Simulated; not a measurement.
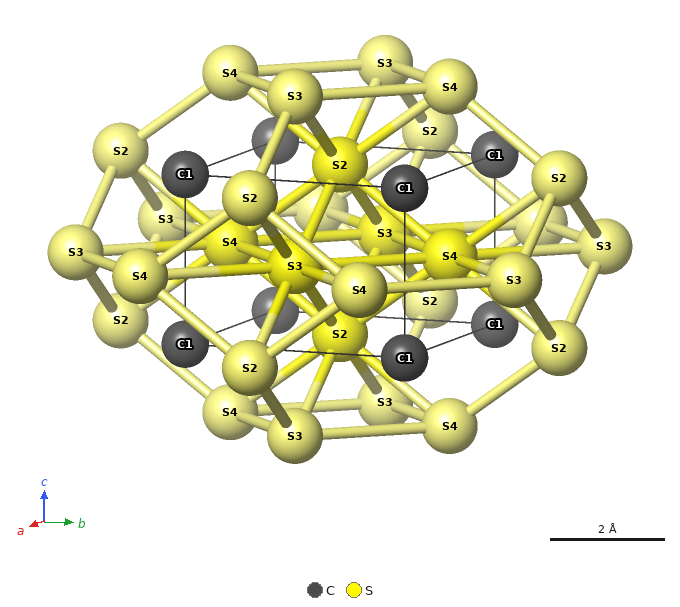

**Figure 1.** The input geometry (ball-and-stick view of the cell of the calculation, seen at an oblique angle; neighbours outside the cell are drawn fainter; atoms are numbered from 1 in the order of the input). An atom can appear more than once, as a periodic image.

Geometry relaxation of CS₃ (part 1 of 2)

CS₃ (P4/mmm, 4 atoms in the cell), computed with DFT PBE+D3(BJ), scalar-relativistic, plane waves, PAW, no spin polarisation.

The structure was made by a generator, so it may or may not be a known phase. Figures and captions count atoms from 1; the log counts them from 0 in places.

## Input file
```yaml
crystal:
  lattice:
    - [4.1726460638, 0.0, 0.0]
    - [0.0, 4.1726460638, 0.0]
    - [0.0, 0.0, 3.0219380075]
  atoms:
    - { symbol: C, position: [0.0, 0.0, 0.0] }
    - { symbol: S, position: [0.5, 0.5, 0.0] }
    - { symbol: S, position: [0.0, 0.5, 0.5] }
    - { symbol: S, position: [0.5, 0.0, 0.5] }
basis:
  ecutwfc: 420
kpoints:
  mp_grid: { grid: [12, 12, 16] }
hamiltonian:
  xc: pbe
  dispersion: d3bj
scf:
  occupations: { method: gaussian, width: 0.1 }
output:
  forces: true
  stress: true
  eigenvalues: true
  write_density: true
  write_potential: true
  elf: true
  volumetric_format: npy
relax:
  adjacent_minimum: "off"
  f_tol: 0.01
  max_steps: 80
  cell: { stress_tol: 0.05 }
```

Run on 1 thread of Intel Xeon @ 2.70GHz, 189 GiB of memory available, shared host.

Command:
```bash
dft run input.yaml --threads 1 --pin off --max-ram 2560MiB --backend cpu --events-out ev --progress --plain --runs-dir out
```

## The program's output
```
Engine: dft, x86_64-unknown-linux-gnu
Pseudopotentials: kind: paw
Pseudopotential: C, paw, valence charge 4, recommended cutoff 420 eV (normal), C.paw
Pseudopotential: S, paw, valence charge 6, recommended cutoff 420 eV (normal), S.paw
Functional definition: PBE
  parameter kappa = 0.804
  parameter beta = 0.06672455060314922
  exchange = pbe_x(kappa = kappa, mu = beta*pi^2/3)
  correlation = pbe_c(beta = beta)
Crystal: 4 atoms, lattice volume = 52.615 Å³
Basis set: ecut = 420 eV, 1011 PW (Γ), exchange–correlation on 60×60×48 points (8 copies of the dense FFT grid, shifted against one another)
Bands: 15, of which v1, the nominal top of the filled ones, is band 11 counted from 1 (10 counted from 0)
Symmetry: 16 space group operations
Space group: P4/mmm (ITA 123), of the structure as read, at distance tolerance 3.7e-5 Å
k-points: 252 of 2304
Non-local potential: C, projectors of the file, l = 0: 2, l = 1: 2, l = 2: 1
Non-local potential: S, projectors of the file, l = 0: 2, l = 1: 2, l = 2: 2
PAW form: soft (Blöchl's): semilocal exchange-correlation on the pseudo side does not see the compensation charge
PAW one-centre angular grid: C, 110 points (default); XC on 64 Gauss nodes
PAW one-centre angular grid: S, 110 points (default); XC on 64 Gauss nodes
Initial density: superposition of atomic densities (neutral atoms: chi_scale 0, normalization atom), corrected by the library's trained network
Initial wavefunctions: pseudopotential atomic-orbital guess
Functional: x = pbe(κ = 0.804, μ = 0.2195149727645171), c = pbe(β = 0.06672455060314922)
SCF iter   1: F=—  HF=-2950.223543 eV  |F-HF|=—  |Δ(HF+E_count)|=         —  Δρ=9.48e-3  dr2=1.02e-1  ethr=1.77e-3  ⟨swp⟩=6.4  Hψ=21686  notcnv=0
preconditioner: auto → Kerker (q_TF=auto, 2.359 Å⁻¹)  [metal: Δε(μ)=0.007 eV  Ē_g=8.506 eV  σ=0.100 eV  W_gap=0.04  n_scr=10 (ndim 8)  ℏωp=24.0 eV  f_vac=0.000  D(μ)=1.90/eV (n_scr^D=10)]
SCF iter   2: F=—  HF=-2950.211711 eV  |F-HF|=—  |Δ(HF+E_count)|=   1.18e-2  Δρ=5.05e-3  dr2=3.06e-2  ethr=4.64e-4  ⟨swp⟩=7.4  Hψ=33323  notcnv=0  defer=11
automatic band count: the SCF goes on with 19 bands, as 15 were too few: the levels above may hold too much charge
SCF iter   3: F=—  HF=-2950.207616 eV  |F-HF|=—  |Δ(HF+E_count)|=   4.10e-3  Δρ=5.57e-4  dr2=1.18e-4  ethr=1.39e-4  ⟨swp⟩=1.0  Hψ=6804  notcnv=0  defer=14
SCF iter   4: F=—  HF=-2950.207616 eV  |F-HF|=—  |Δ(HF+E_count)|=   1.38e-7  Δρ=1.32e-4  dr2=1.80e-5  ethr=5.36e-7  ⟨swp⟩=2.3  Hψ=6425  notcnv=0  defer=14
SCF iter   5: F=—  HF=-2950.207865 eV  |F-HF|=—  |Δ(HF+E_count)|=   2.49e-4  Δρ=2.98e-5  dr2=5.50e-7  ethr=8.17e-8  ⟨swp⟩=1.0  Hψ=4198  notcnv=0  defer=14
SCF iter   6: F=-2950.207865 eV  HF=-2950.207865 eV  |F-HF|=3.63e-9  |Δ(HF+E_count)|=   5.91e-8  Δρ=4.68e-6  dr2=1.49e-8  ethr=4.55e-10  ⟨swp⟩=11.4  Hψ=32442  notcnv=0
WARN: dispersion: an atom stands within reach of a switch of its C6 between two reference coordination numbers of its element: through that C6 alone, e_disp changes by 0.025 eV or more while the distances to its neighbours run over a stretch of 0.05 Å that contains this geometry (sites counted from 0 in the run's list of atoms or, in a supercell that it derives, in that cell's: here a list of 4) — site 0 (C): coordination number 1.844 (about 1.43 to 2.25 with every neighbour 0.05 Å farther or nearer), switch near 1.493 between the references 1.998 (weight 0.94) and 0.987 (weight 0.05), e_disp changing by some 0.05 eV. This is how the published method behaves, and the energy and the forces stay consistent. Where you compare this geometry's total energy with another's, compare their components.e_disp too, and, where the geometries are yours to choose, keep both on one side of the switch, which a site's coordination number tells: a relaxation that ends in reach of it can search the other side under relax.adjacent_minimum: search, except where no move that the cell, the constraints and the symmetry allow carries the atom there
SCF 1 converged in 6 iterations: F = -2950.207865 eV  dr2 = 1.49e-8
  greatest PAW one-centre occupation: 0.896 electrons in one spin orbital (limit 2), on the S atom at site 1 (counted from 0), in its partial waves of l = 0
relax step   1: F+E_penalty+E_count = -2950.20786477 eV  Δ(F+E_penalty+E_count) = +0.000e0 eV  max|allowed force component| = 2.426e-29 eV/Å  Δτ_max = 0.0000 Å  P = -0.565 GPa  Ω = 52.615 Å³  (6 SCF iters, dr2 threshold 1.00e-7 eV, accepted)
Crystal: 4 atoms, lattice volume = 52.382 Å³
Basis set: ecut = 420 eV, 1021 PW (Γ), exchange–correlation on 60×60×48 points (8 copies of the dense FFT grid, shifted against one another)
Bands: 19, of which v1, the nominal top of the filled ones, is band 11 counted from 1 (10 counted from 0)
Initial density: handed on by an earlier stage of this run
Initial wavefunctions: those handed on with the density
iter 1 solved again at ethr=1.49e-6 eV; its pass at ethr=3.10e-3 eV (dr2=3.28e-4 eV) is discarded
SCF iter   1: F=—  HF=-2950.210861 eV  |F-HF|=—  |Δ(HF+E_count)|=         —  Δρ=7.53e-4  dr2=3.37e-4  ethr=1.49e-6  ⟨swp⟩=2.2  Hψ=31151  notcnv=0
preconditioner: auto → Kerker (q_TF=auto, 2.361 Å⁻¹)  [metal: Δε(μ)=0.007 eV  Ē_g=11.452 eV  σ=0.100 eV  W_gap=0.04  n_scr=10 (ndim 8)  ℏωp=24.1 eV  f_vac=0.000  D(μ)=2.26/eV (n_scr^D=18)]
SCF iter   2: F=—  HF=-2950.211113 eV  |F-HF|=—  |Δ(HF+E_count)|=   2.52e-4  Δρ=4.56e-4  dr2=1.29e-4  ethr=1.49e-6  ⟨swp⟩=1.0  Hψ=4788  notcnv=0
SCF iter   3: F=—  HF=-2950.211106 eV  |F-HF|=—  |Δ(HF+E_count)|=   7.46e-6  Δρ=5.13e-5  dr2=1.24e-6  ethr=5.87e-7  ⟨swp⟩=1.3  Hψ=5434  notcnv=0
iter 4 did not close the SCF: its close was put off for the readings that it lacked (scf_convergence_deferred on its scf_iter line)
SCF iter   4: F=-2950.211106 eV  HF=-2950.211106 eV  |F-HF|=3.47e-9  |Δ(HF+E_count)|=   1.02e-7  Δρ=8.35e-6  dr2=2.13e-8  ethr=5.63e-9  ⟨swp⟩=2.4  Hψ=7128  notcnv=0
iter 5 did not close the SCF: its close was put off for the readings that it lacked (scf_convergence_deferred on its scf_iter line)
SCF iter   5: F=-2950.211106 eV  HF=-2950.211106 eV  |F-HF|=2.64e-10  |Δ(HF+E_count)|=   6.66e-9  Δρ=1.70e-6  dr2=1.09e-9  ethr=9.70e-11  ⟨swp⟩=1.8  Hψ=6708  notcnv=0
SCF iter   6: F=-2950.211106 eV  HF=-2950.211106 eV  |F-HF|=1.36e-11  |Δ(HF+E_count)|=  4.09e-10  Δρ=2.32e-7  dr2=4.17e-11  ethr=4.98e-12  ⟨swp⟩=4.0  Hψ=20582  notcnv=0
WARN: dispersion: an atom stands within reach of a switch of its C6 between two reference coordination numbers of its element: through that C6 alone, e_disp changes by 0.025 eV or more while the distances to its neighbours run over a stretch of 0.05 Å that contains this geometry (sites counted from 0 in the run's list of atoms or, in a supercell that it derives, in that cell's: here a list of 4) — site 0 (C): coordination number 1.864 (about 1.45 to 2.28 with every neighbour 0.05 Å farther or nearer), switch near 1.493 between the references 1.998 (weight 0.95) and 0.987 (weight 0.05), e_disp changing by some 0.05 eV. This is how the published method behaves, and the energy and the forces stay consistent. Where you compare this geometry's total energy with another's, compare their components.e_disp too, and, where the geometries are yours to choose, keep both on one side of the switch, which a site's coordination number tells: a relaxation that ends in reach of it can search the other side under relax.adjacent_minimum: search, except where no move that the cell, the constraints and the symmetry allow carries the atom there
SCF 2 converged in 6 iterations: F = -2950.211106 eV  dr2 = 4.17e-11
relax step   2: F+E_penalty+E_count = -2950.21110561 eV  Δ(F+E_penalty+E_count) = -3.241e-3 eV  max|allowed force component| = 1.208e-30 eV/Å  Δτ_max = 0.0000 Å  P = -0.146 GPa  Ω = 52.382 Å³  energy of the carried Pulay correction = +9.378e-5 eV  (6 SCF iters, dr2 threshold 4.00e-7 eV, accepted)
iter 1 solved again at ethr=5.45e-7 eV; its pass at ethr=3.10e-3 eV (dr2=1.20e-4 eV) is discarded
SCF iter   1: F=—  HF=-2950.212952 eV  |F-HF|=—  |Δ(HF+E_count)|=         —  Δρ=3.43e-4  dr2=9.22e-5  ethr=5.45e-7  ⟨swp⟩=2.8  Hψ=28459  notcnv=0
preconditioner: auto → Kerker (q_TF=auto, 2.361 Å⁻¹)  [metal: Δε(μ)=0.011 eV  Ē_g=11.456 eV  σ=0.100 eV  W_gap=0.06  n_scr=10 (ndim 8)  ℏωp=24.1 eV  f_vac=0.000  D(μ)=2.02/eV (n_scr^D=18)]
SCF iter   2: F=—  HF=-2950.213204 eV  |F-HF|=—  |Δ(HF+E_count)|=   2.52e-4  Δρ=2.00e-4  dr2=3.24e-5  ethr=4.19e-7  ⟨swp⟩=1.0  Hψ=4788  notcnv=0
SCF iter   3: F=—  HF=-2950.213200 eV  |F-HF|=—  |Δ(HF+E_count)|=   3.73e-6  Δρ=2.65e-5  dr2=4.48e-7  ethr=1.47e-7  ⟨swp⟩=1.0  Hψ=4805  notcnv=0
iter 4 did not close the SCF: its close was put off for the readings that it lacked (scf_convergence_deferred on its scf_iter line)
SCF iter   4: F=-2950.213200 eV  HF=-2950.213200 eV  |F-HF|=6.67e-9  |Δ(HF+E_count)|=   1.59e-7  Δρ=5.17e-6  dr2=1.50e-8  ethr=2.04e-9  ⟨swp⟩=2.3  Hψ=7111  notcnv=0
iter 5 did not close the SCF: its close was put off for the readings that it lacked (scf_convergence_deferred on its scf_iter line)
SCF iter   5: F=-2950.213200 eV  HF=-2950.213200 eV  |F-HF|=4.18e-11  |Δ(HF+E_count)|=  1.40e-10  Δρ=1.61e-6  dr2=1.01e-9  ethr=6.82e-11  ⟨swp⟩=1.4  Hψ=5619  notcnv=0
SCF iter   6: F=-2950.213200 eV  HF=-2950.213200 eV  |F-HF|=0.00e0  |Δ(HF+E_count)|=  3.00e-10  Δρ=1.96e-7  dr2=2.23e-11  ethr=4.58e-12  ⟨swp⟩=4.0  Hψ=20840  notcnv=0
WARN: dispersion: an atom stands within reach of a switch of its C6 between two reference coordination numbers of its element: through that C6 alone, e_disp changes by 0.025 eV or more while the distances to its neighbours run over a stretch of 0.05 Å that contains this geometry (sites counted from 0 in the run's list of atoms or, in a supercell that it derives, in that cell's: here a list of 4) — site 0 (C): coordination number 1.869 (about 1.45 to 2.28 with every neighbour 0.05 Å farther or nearer), switch near 1.493 between the references 1.998 (weight 0.95) and 0.987 (weight 0.05), e_disp changing by some 0.05 eV. This is how the published method behaves, and the energy and the forces stay consistent. Where you compare this geometry's total energy with another's, compare their components.e_disp too, and, where the geometries are yours to choose, keep both on one side of the switch, which a site's coordination number tells: a relaxation that ends in reach of it can search the other side under relax.adjacent_minimum: search, except where no move that the cell, the constraints and the symmetry allow carries the atom there
SCF 3 converged in 6 iterations: F = -2950.213200 eV  dr2 = 2.23e-11
relax step   3: F+E_penalty+E_count = -2950.21320003 eV  Δ(F+E_penalty+E_count) = -2.094e-3 eV  max|allowed force component| = 6.409e-31 eV/Å  Δτ_max = 0.0000 Å  P = -0.214 GPa  Ω = 52.382 Å³  energy of the carried Pulay correction = +1.036e-4 eV  (6 SCF iters, dr2 threshold 4.00e-7 eV, accepted)
Crystal: 4 atoms, lattice volume = 52.307 Å³
Basis set: ecut = 420 eV, 1017 PW (Γ), exchange–correlation on 60×60×48 points (8 copies of the dense FFT grid, shifted against one another)
iter 1 solved again at ethr=2.91e-7 eV; its pass at ethr=3.10e-3 eV (dr2=6.41e-5 eV) is discarded
SCF iter   1: F=—  HF=-2950.213147 eV  |F-HF|=—  |Δ(HF+E_count)|=         —  Δρ=2.41e-4  dr2=6.36e-5  ethr=2.91e-7  ⟨swp⟩=2.2  Hψ=25330  notcnv=0
preconditioner: auto → Kerker (q_TF=auto, 2.362 Å⁻¹)  [metal: Δε(μ)=0.015 eV  Ē_g=11.464 eV  σ=0.100 eV  W_gap=0.08  n_scr=10 (ndim 8)  ℏωp=24.1 eV  f_vac=0.000  D(μ)=1.99/eV (n_scr^D=18)]
SCF iter   2: F=—  HF=-2950.213398 eV  |F-HF|=—  |Δ(HF+E_count)|=   2.50e-4  Δρ=1.36e-4  dr2=2.12e-5  ethr=2.89e-7  ⟨swp⟩=1.0  Hψ=4788  notcnv=0
iter 3 did not close the SCF: its close was put off for the readings that it lacked (scf_convergence_deferred on its scf_iter line)
SCF iter   3: F=-2950.213395 eV  HF=-2950.213395 eV  |F-HF|=1.41e-8  |Δ(HF+E_count)|=   2.71e-6  Δρ=1.03e-5  dr2=5.93e-8  ethr=9.65e-8  ⟨swp⟩=1.0  Hψ=4788  notcnv=0
iter 4 did not close the SCF: its close was put off for the readings that it lacked (scf_convergence_deferred on its scf_iter line)
SCF iter   4: F=-2950.213395 eV  HF=-2950.213395 eV  |F-HF|=3.40e-9  |Δ(HF+E_count)|=   3.31e-8  Δρ=2.22e-6  dr2=4.79e-9  ethr=2.69e-10  ⟨swp⟩=2.0  Hψ=7244  notcnv=0
iter 5 did not close the SCF: its close was put off for the readings that it lacked (scf_convergence_deferred on its scf_iter line)
SCF iter   5: F=-2950.213395 eV  HF=-2950.213395 eV  |F-HF|=1.07e-10  |Δ(HF+E_count)|=  5.88e-10  Δρ=5.95e-7  dr2=2.17e-10  ethr=2.18e-11  ⟨swp⟩=1.2  Hψ=5201  notcnv=0
SCF iter   6: F=-2950.213395 eV  HF=-2950.213395 eV  |F-HF|=2.73e-12  |Δ(HF+E_count)|=  1.09e-11  Δρ=1.21e-7  dr2=8.02e-12  ethr=1.00e-12  ⟨swp⟩=3.8  Hψ=19523  notcnv=0
WARN: dispersion: an atom stands within reach of a switch of its C6 between two reference coordination numbers of its element: through that C6 alone, e_disp changes by 0.025 eV or more while the distances to its neighbours run over a stretch of 0.05 Å that contains this geometry (sites counted from 0 in the run's list of atoms or, in a supercell that it derives, in that cell's: here a list of 4) — site 0 (C): coordination number 1.880 (about 1.46 to 2.30 with every neighbour 0.05 Å farther or nearer), switch near 1.493 between the references 1.998 (weight 0.95) and 0.987 (weight 0.04), e_disp changing by some 0.05 eV. This is how the published method behaves, and the energy and the forces stay consistent. Where you compare this geometry's total energy with another's, compare their components.e_disp too, and, where the geometries are yours to choose, keep both on one side of the switch, which a site's coordination number tells: a relaxation that ends in reach of it can search the other side under relax.adjacent_minimum: search, except where no move that the cell, the constraints and the symmetry allow carries the atom there
SCF 4 converged in 6 iterations: F = -2950.213395 eV  dr2 = 8.02e-12
relax step   4: F+E_penalty+E_count = -2950.21339504 eV  Δ(F+E_penalty+E_count) = -1.950e-4 eV  max|allowed force component| = 6.536e-31 eV/Å  Δτ_max = 0.0000 Å  P = -0.145 GPa  Ω = 52.307 Å³  energy of the carried Pulay correction = +1.451e-4 eV  (6 SCF iters, dr2 threshold 2.58e-7 eV, accepted)
Crystal: 4 atoms, lattice volume = 52.177 Å³
Basis set: ecut = 420 eV, 1001 PW (Γ), exchange–correlation on 60×60×48 points (8 copies of the dense FFT grid, shifted against one another)
iter 1 solved again at ethr=5.36e-7 eV; its pass at ethr=3.10e-3 eV (dr2=1.18e-4 eV) is discarded
```

The PBE+D3(BJ) cell relaxation behind this (4 atoms in its input) took 67 s of wall time on one thread of Intel Xeon at 2.7 GHz. The machine was shared with other jobs. The program was a development build.
